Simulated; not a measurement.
# Band structure of HgSe, by element

HgSe (space group F4̄3m, No. 216); a = 6.078 Å. A PBE calculation with spin–orbit coupling by the program (a plane-wave cutoff of 420 eV and 8 × 8 × 8 k-points). The size of the dots shows how much of each state lies on each element, as shares of the weight projected on atoms.

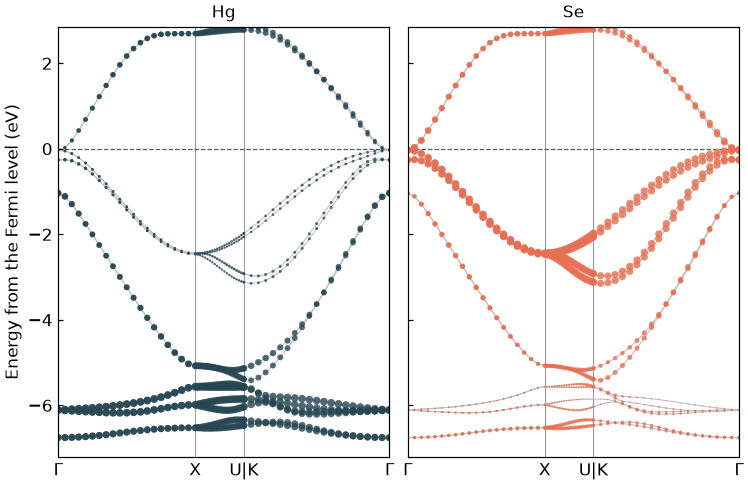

Within 0.3 eV of the Fermi level the states on these lines have 84 % of their weight on Se and 16 % on Hg.

The run (SCF and bands, PBE, spin-orbit, HgSe, 2 atoms, k-mesh 8×8×8, cutoff 420 eV) took 11 s on 4 threads of AMD EPYC 7R43 (Zen 3), shared host.
